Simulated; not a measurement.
System: BaTe.

The calculation's input:

```
crystal:
  lattice:
    - [0.0, 3.5322559256, 3.5322559256]
    - [3.5322559256, 0.0, 3.5322559256]
    - [3.5322559256, 3.5322559256, 0.0]
  atoms:
    - { symbol: Ba, position: [0.01625665, -0.0270944166, -0.01625665] }
    - { symbol: Te, position: [0.482504099, 0.529159835, 0.517495901] }
basis:
  ecutwfc: 420
kpoints:
  mp_grid: { grid: [8, 8, 8] }
hamiltonian:
  xc: pbe
scf:
  occupations: { method: gaussian, width: 0.05 }
output:
  forces: true
  stress: true
  eigenvalues: true
  write_density: true
  write_potential: true
  elf: true
  volumetric_format: npy
```

Launched as:

```sh
dft run input.yaml --threads 1 --pin off --max-ram 2048MiB --backend cpu --events-out ev --progress --plain --runs-dir out
```

Below, planes, directions and counts refer to the conventional cell (a = 7.06 Å, b = 7.06 Å, c = 5.00 Å, α = 90.00°, β = 135.00°, γ = 90.00°).

Space group Cm; not relaxed (largest force 0.8 eV/Å).

Method: DFT PBE, scalar-relativistic, plane waves, PAW.

Question: Predict the valence pseudo-density and electron localisation function between the atoms.

Answer: Ba–Te (3.22 Å): ρ is about 0.21 e/Å³ halfway; the ELF peaks at about 0.65 in the valence shell of Te, 1.2 Å from its nucleus, and drops to about 0.20 between the two atoms (no localised pair shows between them).

Question: Metal or insulator at this level of theory?

Answer: It is gapped, with a Kohn–Sham gap of 1.8 eV on the k-point mesh, an upper bound to the gap of this method.

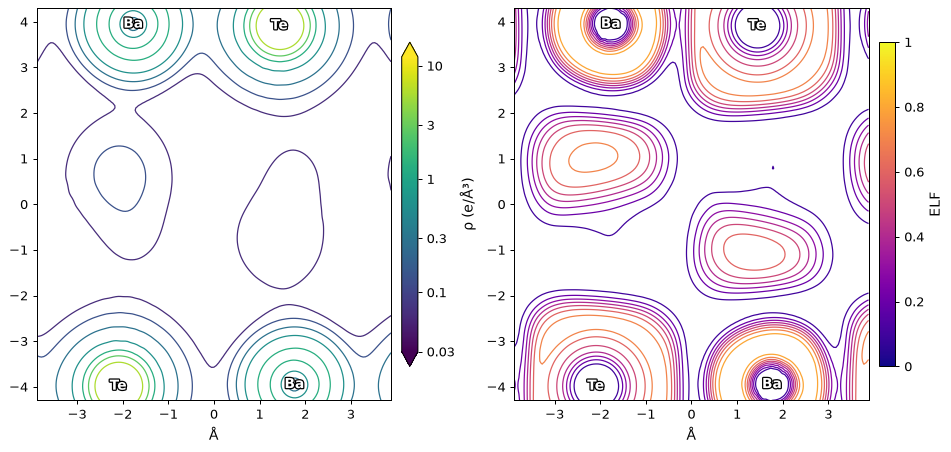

Computed valence pseudo-density and electron localisation function on the (011) plane of the conventional cell, in this order. 

Time and hardware: the PBE single point behind this (2 atoms in its input) took 28 s (wall time) on one thread of Arm Neoverse V2. The host was shared with other jobs. The program was a development build.
